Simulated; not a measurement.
# Atoms in LaMnO₃

LaMnO₃ (space group R3̄c, No. 167), a = 5.500 Å and c = 13.191 Å. Cell and atoms were relaxed with PBEsol.

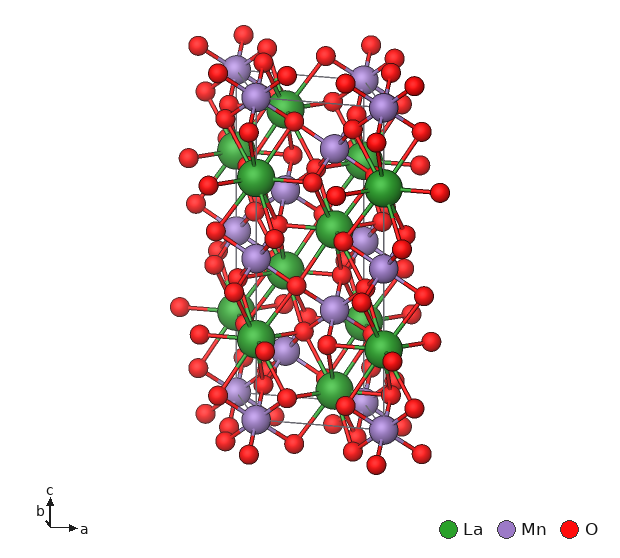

The frame is the conventional cell. Atoms beyond the cell are drawn where they complete the neighbours of those inside.

## Questions

1. How many O atoms surround each La, and how far away?
2. By how many O atoms is Mn surrounded, and in which shape?
3. And seen from O: to which atoms is it bound?

## Answers

1. Nine O, three at 2.43 Å and six at 2.73 Å.
2. Six O, at the corners of an octahedron, 1.96 Å away.
3. To three La and two Mn.

Cost of the run (cell relaxation, PBEsol, spin-polarised, LaMnO3, 10 atoms, k-mesh 9×9×9, cutoff 420 eV): 18 s of wall time on 1 × NVIDIA GB200 (shared by up to 2 runs) with 16 threads of Arm Neoverse V2, shared host.
